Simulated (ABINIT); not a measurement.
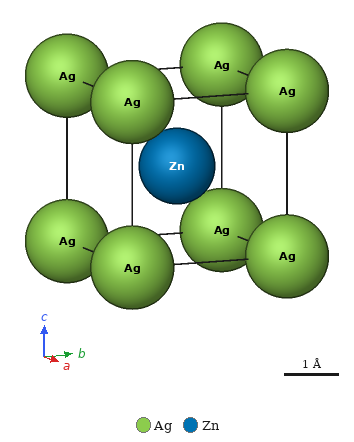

Figure 1. The structure (spheres-only view of the cell of the calculation, seen slightly off an axis). An atom can appear more than once, as a periodic image.

Single-point calculation, with input and output: ZnAg

System: ZnAg (Pm-3m, 2 atoms in the cell).
Method: Kohn-Sham DFT of a periodic cell, PBEsol, JTH PAW PBE v2.0, no spin polarisation (ABINIT 10.8.3).

The structure derives from an entry of the Crystallography Open Database.

**Input file**
```
# Pseudopotentials
pp_dirpath "./"
pseudos "Ag.GGA_PBE-JTH.xml, Zn.GGA_PBE-JTH.xml"

# Structure
acell 3.12205918 3.12205918 3.12205918 Angstrom
rprim
     1.0000000000     0.0000000000     0.0000000000
     0.0000000000     1.0000000000     0.0000000000
     0.0000000000     0.0000000000     1.0000000000
ntypat 2
znucl 47 30
natom 2
typat 1 2
xcart
     0.0000000000     0.0000000000     0.0000000000
     2.9499183975     2.9499183975     2.9499183975
chkprim 0
chksymtnons 0
tolsym 1.0e-6

# Plane-wave basis
ecut 598.650497 eV
pawecutdg 44.0
pawxcdev 0

# k points
kptopt 1
ngkpt 6 6 6
nshiftk 1
shiftk 0.0 0.0 0.0

# Exchange and correlation
ixc -116133

# Bands and occupations
nband 16
occopt 3
tsmear 0.00183747

# SCF cycle
nstep 100
tolvrs 1.0e-9

# Output
iomode 3
prtwf 0
prtden 0
prteig 0
prtebands 0
```

Machine: 1 thread of AMD EPYC (Zen 5), 32 GiB of memory available, shared host.

Launch command:
```bash
abinit run.abi > log 2>&1
```

**Output**
```
.Version 10.8.3 of ABINIT
 Symmetries : space group Pm -3 m (#221); Bravais cP (primitive cubic)
================================================================================
 Values of the parameters that define the memory need of the present run
     intxc =       0    ionmov =       0      iscf =      17    lmnmax =      18
     lnmax =       6     mgfft =      27  mpssoang =       3    mqgrid =    3001
     natom =       2  nloc_mem =       2    nspden =       1   nspinor =       1
    nsppol =       1      nsym =      48    n1xccc =       1    ntypat =       2
    occopt =       3   xclevel =       2
       mpw =        1028          nfft =       19683          nkpt =          20
 PAW method is used; the additional fine FFT grid is defined by:
   mgfftf=        36    nfftf =     46656
================================================================================
================================================================================

--------------------------------------------------------------------------------
------------- Echo of variables that govern the present computation ------------
--------------------------------------------------------------------------------
 -outvars: echo values of preprocessed input variables --------
            acell      5.8998367991E+00  5.8998367991E+00  5.8998367991E+00 Bohr
              amu      1.07868200E+02  6.53900000E+01
          chkprim           0
      chksymtnons           0
             ecut      2.20000000E+01 Hartree
              ixc     -116133
         kptrlatt        6    0    0      0    6    0      0    0    6
          kptrlen      3.53990208E+01
            natom           2
            nband          16
            ngfft          27      27      27
          ngfftdg          36      36      36
             nkpt          20
            nstep         100
             nsym          48
           ntypat           2
           occopt           3
        pawecutdg      4.40000000E+01 Hartree
         pawxcdev           0
           prtden           0
        prtebands           0
           prteig           0
            prtwf           0
          spgroup         221
           tolsym      1.00000000E-06
           tolvrs      1.00000000E-09
           tsmear      1.83747000E-03 Hartree
            typat      1  2
           useylm           1
           xangst      0.0000000000E+00  0.0000000000E+00  0.0000000000E+00
                       1.5610295900E+00  1.5610295900E+00  1.5610295900E+00
            xcart      0.0000000000E+00  0.0000000000E+00  0.0000000000E+00
                       2.9499183995E+00  2.9499183995E+00  2.9499183995E+00
             xred      0.0000000000E+00  0.0000000000E+00  0.0000000000E+00
                       5.0000000000E-01  5.0000000000E-01  5.0000000000E-01
            znucl       47.00000   30.00000

================================================================================

 chkinp: Checking input parameters for consistency.

================================================================================
== DATASET  1 ==================================================================

--- !DatasetInfo
iteration_state: {dtset: 1, }
dimensions: {natom: 2, nkpt: 20, mband: 16, nsppol: 1, nspinor: 1, nspden: 1, mpw: 1028, }
cutoff_energies: {ecut:  22.0, pawecutdg:  44.0, }
electrons: {nelect:   2.30000000E+01, charge:   0.00000000E+00, occopt:   3.00000000E+00, tsmear:   1.83747000E-03, }
meta: {optdriver: 0, ionmov: 0, optcell: 0, iscf: 17, paral_kgb: 0, }
...

 Real(R)+Recip(G) space primitive vectors, cartesian coordinates (Bohr,Bohr^-1):
 R(1)=  5.8998368  0.0000000  0.0000000  G(1)=  0.1694962  0.0000000  0.0000000
 R(2)=  0.0000000  5.8998368  0.0000000  G(2)=  0.0000000  0.1694962  0.0000000
 R(3)=  0.0000000  0.0000000  5.8998368  G(3)=  0.0000000  0.0000000  0.1694962
 Unit cell volume ucvol=  2.0536196E+02 bohr^3
 Angles (23,13,12)=  9.00000000E+01  9.00000000E+01  9.00000000E+01 degrees

 Coarse grid specifications (used for wave-functions):

 getcut: wavevector=  0.0000  0.0000  0.0000  ngfft=  27  27  27
         ecut(hartree)=     22.000   => boxcut(ratio)=   2.08717

 Fine grid specifications (used for densities):

 getcut: wavevector=  0.0000  0.0000  0.0000  ngfft=  36  36  36
         ecut(hartree)=     44.000   => boxcut(ratio)=   2.04348

--- Pseudopotential description ------------------------------------------------
- pspini: atom type   1  psp file is ./Ag.GGA_PBE-JTH.xml
 Pseudopotential format is: paw10
 basis_size (lnmax)=  6 (lmn_size= 18), orbitals=   0   0   1   1   2   2
 Spheres core radius: rc_sph= 2.51516130
 Shapefunction is BESSEL type: shapef(r,l)=aa(1,l)*jl(q(1,l)*r)+aa(2,l)*jl(q(2,l)*r)
 Radius for shape functions =  2.20290272
 Compensation charge density is not taken into account in XC energy/potential

- pspini: atom type   2  psp file is ./Zn.GGA_PBE-JTH.xml
 Pseudopotential format is: paw10
 basis_size (lnmax)=  6 (lmn_size= 18), orbitals=   0   0   1   1   2   2
 Spheres core radius: rc_sph= 2.30769763
 Shapefunction is SIN type: shapef(r)=[sin(pi*r/rshp)/(pi*r/rshp)]**2
 Radius for shape functions =  1.80965103
 Compensation charge density is not taken into account in XC energy/potential

   1.11974529E+03                                ecore*ucvol(ha*bohr**3)
--------------------------------------------------------------------------------

================================================================================

--- !BeginCycle
iteration_state: {dtset: 1, }
solver: {iscf: 17, nstep: 100, nline: 4, wfoptalg: 10, }
tolerances: {tolvrs: 1.00E-09, }
...

     iter   Etot(hartree)      deltaE(h)  residm     nres2
 ETOT  1  -102.14427966506    -1.021E+02 8.460E+00 9.443E+00
 ETOT  2  -102.57173714937    -4.275E-01 5.192E-01 6.948E+00
 ETOT  3  -102.53132477006     4.041E-02 3.266E-01 5.607E-01
 ETOT  4  -102.53566794561    -4.343E-03 9.038E-02 1.769E-01
 ETOT  5  -102.53587162717    -2.037E-04 1.577E-02 8.333E-02
 ETOT  6  -102.53588085993    -9.233E-06 1.374E-02 2.204E-02
 ETOT  7  -102.53594860545    -6.775E-05 6.730E-03 1.314E-02
 ETOT  8  -102.53613992945    -1.913E-04 7.618E-03 1.612E-02
 ETOT  9  -102.53620616942    -6.624E-05 1.639E-03 2.242E-02
 ETOT 10  -102.53621311763    -6.948E-06 7.344E-04 1.993E-02
 ETOT 11  -102.53611425141     9.887E-05 5.406E-04 2.343E-03
 ETOT 12  -102.53610890377     5.348E-06 5.752E-04 3.531E-04
 ETOT 13  -102.53612070730    -1.180E-05 2.354E-04 2.414E-04
 ETOT 14  -102.53612157658    -8.693E-07 3.377E-04 3.467E-04
 ETOT 15  -102.53613325261    -1.168E-05 9.261E-05 2.618E-03
 ETOT 16  -102.53613207289     1.180E-06 1.066E-04 2.497E-03
 ETOT 17  -102.53624909459    -1.170E-04 1.214E-04 3.967E-02
 ETOT 18  -102.53617702636     7.207E-05 2.800E-04 1.834E-02
 ETOT 19  -102.53620747103    -3.044E-05 3.573E-05 1.965E-02
 ETOT 20  -102.53613454356     7.293E-05 4.250E-05 2.902E-03
 ETOT 21  -102.53612226603     1.228E-05 1.029E-05 2.509E-04
 ETOT 22  -102.53612347597    -1.210E-06 9.089E-06 2.522E-04
 ETOT 23  -102.53612293122     5.447E-07 1.649E-05 1.404E-05
 ETOT 24  -102.53612301795    -8.673E-08 1.524E-05 4.901E-07
 ETOT 25  -102.53612304431    -2.635E-08 3.671E-06 6.982E-08
 ETOT 26  -102.53612304541    -1.100E-09 5.623E-06 1.214E-08
 ETOT 27  -102.53612304600    -5.909E-10 1.248E-06 7.067E-09
 ETOT 28  -102.53612304604    -4.100E-11 4.714E-06 6.275E-09
 ETOT 29  -102.53612304602     1.701E-11 6.484E-07 8.034E-10

 At SCF step   29       nres2   =  8.03E-10 < tolvrs=  1.00E-09 =>converged.

 Cartesian components of stress tensor (hartree/bohr^3)
  sigma(1 1)=  9.54400212E-06  sigma(3 2)=  0.00000000E+00
  sigma(2 2)=  9.54400212E-06  sigma(3 1)=  0.00000000E+00
  sigma(3 3)=  9.54400212E-06  sigma(2 1)=  0.00000000E+00

--- !ResultsGS
iteration_state: {dtset: 1, }
comment   : Summary of ground state results
lattice_vectors:
- [  5.8998368,   0.0000000,   0.0000000, ]
- [  0.0000000,   5.8998368,   0.0000000, ]
- [  0.0000000,   0.0000000,   5.8998368, ]
lattice_lengths: [   5.89984,    5.89984,    5.89984, ]
lattice_angles: [ 90.000,  90.000,  90.000, ] # degrees, (23, 13, 12)
lattice_volume:   2.0536196E+02
convergence: {deltae:  1.701E-11, res2:  8.034E-10, residm:  6.484E-07, diffor: null, }
etotal    :  -1.02536123E+02
entropy   :   0.00000000E+00
fermie    :   2.81633752E-01
cartesian_stress_tensor: # hartree/bohr^3
- [  9.54400212E-06,   0.00000000E+00,   0.00000000E+00, ]
- [  0.00000000E+00,   9.54400212E-06,   0.00000000E+00, ]
- [  0.00000000E+00,   0.00000000E+00,   9.54400212E-06, ]
pressure_GPa:  -2.8079E-01
xred      :
- [  0.0000E+00,   0.0000E+00,   0.0000E+00, Ag]
- [  5.0000E-01,   5.0000E-01,   5.0000E-01, Zn]
cartesian_forces: # hartree/bohr
- [ -0.00000000E+00,  -0.00000000E+00,  -0.00000000E+00, ]
- [ -0.00000000E+00,  -0.00000000E+00,  -0.00000000E+00, ]
force_length_stats: {min:   0.00000000E+00, max:   0.00000000E+00, mean:   0.00000000E+00, }
...

 Integrated electronic density in atomic spheres:
 ------------------------------------------------
 Atom  Sphere_radius  Integrated_density
    1        2.51516          9.89014950
    2        2.30770         10.76233352

================================================================================

 ----iterations are completed or convergence reached----

 Mean square residual over all n,k,spin=   27.202E-10; max=  64.842E-08
 reduced coordinates (array xred) for    2 atoms
       0.000000000000      0.000000000000      0.000000000000
       0.500000000000      0.500000000000      0.500000000000
 rms dE/dt=  0.0000E+00; max dE/dt=  0.0000E+00; dE/dt below (all hartree)
    1       0.000000000000      0.000000000000      0.000000000000
    2       0.000000000000      0.000000000000      0.000000000000

 cartesian coordinates (angstrom) at end:
    1      0.00000000000000     0.00000000000000     0.00000000000000
    2      1.56102959000000     1.56102959000000     1.56102959000000

 cartesian forces (hartree/bohr) at end:
    1     -0.00000000000000    -0.00000000000000    -0.00000000000000
    2     -0.00000000000000    -0.00000000000000    -0.00000000000000
 frms,max,avg= 0.0000000E+00 0.0000000E+00   0.000E+00  0.000E+00  0.000E+00 h/b

 cartesian forces (eV/Angstrom) at end:
    1     -0.00000000000000    -0.00000000000000    -0.00000000000000
    2     -0.00000000000000    -0.00000000000000    -0.00000000000000
 frms,max,avg= 0.0000000E+00 0.0000000E+00   0.000E+00  0.000E+00  0.000E+00 e/A
 length scales=  5.899836799076  5.899836799076  5.899836799076 bohr
              =  3.122059180000  3.122059180000  3.122059180000 angstroms
 Fermi (or HOMO) energy (hartree) =   0.28163   Average Vxc (hartree)=  -0.44069
 Eigenvalues (hartree) for nkpt=  20  k points:
 kpt#   1, nband= 16, wtk=  0.00463, kpt=  0.0000  0.0000  0.0000 (reduced coord)
  -0.07677   -0.01186   -0.01186    0.01279    0.01279    0.01279    0.07774    0.07774
   0.12093    0.12093    0.12093    0.48062    0.48062    0.48062    0.67478    0.69537
      occupation numbers for kpt#   1
   2.00000    2.00000    2.00000    2.00000    2.00000    2.00000    2.00000    2.00000
   2.00000    2.00000    2.00000    0.00000    0.00000    0.00000    0.00000    0.00000
 prteigrs : prtvol=0 or 1, do not print more k-points.

--- !EnergyTerms
iteration_state     : {dtset: 1, }
comment             : Components of total free energy in Hartree
kinetic             :  1.66049270693231E+01
hartree             :  1.93093980515436E+01
xc                  : -1.39622560993185E+01
Ewald energy        : -8.16628460214899E+01
psp_core            :  5.45254490216144E+00
local_psp           : -6.98108906882012E+01
PAW spherical_terms :  2.15333582290339E+01
internal            : -1.02535764556948E+02
'-kT*entropy'       : -3.45080043598900E-04
total_energy        : -1.02536109636991E+02
total_energy_eV     : -2.79014968349242E+03
...

--- !EnergyTermsDC
iteration_state     : {dtset: 1, }
comment             : '"Double-counting" decomposition of free energy'
band_energy         :  1.40736075111383E+00
Ewald energy        : -8.16628460214899E+01
psp_core            :  5.45254490216144E+00
xc_dc               : -2.71495680817619E+01
PAW spherical_terms : -5.83269516003790E-01
internal            : -1.02535777965980E+02
'-kT*entropy'       : -3.45080043598900E-04
total_energy_dc     : -1.02536123046024E+02
total_energy_dc_eV  : -2.79015004837079E+03
...

--- !EnergyTermsWithPAWCore
iteration_state     : {dtset: 1, }
comment             : 'Components of total free energy, including PAW core contributions'
Total energy        : -7.10829435871874E+03
Total energy DC     : -7.10829437212778E+03
Total energy (eV)   : -1.93426543345224E+05
Total energy DC (eV): -1.93426543710102E+05
...

 Cartesian components of stress tensor (hartree/bohr^3)
  sigma(1 1)=  9.54400212E-06  sigma(3 2)=  0.00000000E+00
  sigma(2 2)=  9.54400212E-06  sigma(3 1)=  0.00000000E+00
  sigma(3 3)=  9.54400212E-06  sigma(2 1)=  0.00000000E+00

-Cartesian components of stress tensor (GPa)         [Pressure= -2.8079E-01 GPa]
- sigma(1 1)=  2.80794237E-01  sigma(3 2)=  0.00000000E+00
- sigma(2 2)=  2.80794237E-01  sigma(3 1)=  0.00000000E+00
- sigma(3 3)=  2.80794237E-01  sigma(2 1)=  0.00000000E+00

== END DATASET(S) ==============================================================
================================================================================

 -outvars: echo values of variables after computation  --------
            acell      5.8998367991E+00  5.8998367991E+00  5.8998367991E+00 Bohr
           etotal     -1.0253612305E+02
            fcart     -0.0000000000E+00 -0.0000000000E+00 -0.0000000000E+00
                      -0.0000000000E+00 -0.0000000000E+00 -0.0000000000E+00
           strten      9.5440021205E-06  9.5440021205E-06  9.5440021205E-06
                       0.0000000000E+00  0.0000000000E+00  0.0000000000E+00
           xangst      0.0000000000E+00  0.0000000000E+00  0.0000000000E+00
                       1.5610295900E+00  1.5610295900E+00  1.5610295900E+00
             xred      0.0000000000E+00  0.0000000000E+00  0.0000000000E+00
                       5.0000000000E-01  5.0000000000E-01  5.0000000000E-01
 Calculation completed.
```

**Summary**

- outcome: converged
- space group (tolerance 0.01 Å): Pm-3m (221)
- electrons treated: 23
- free energy: −2790.1500 eV
- Fermi energy: 7.664 eV
- gap on the k-point mesh: none (metallic)
- pressure: −0.28 GPa
- largest force (length of the vector): under 0.001 eV/Å
- wall time: 20 s
- peak memory: 0.11 GiB
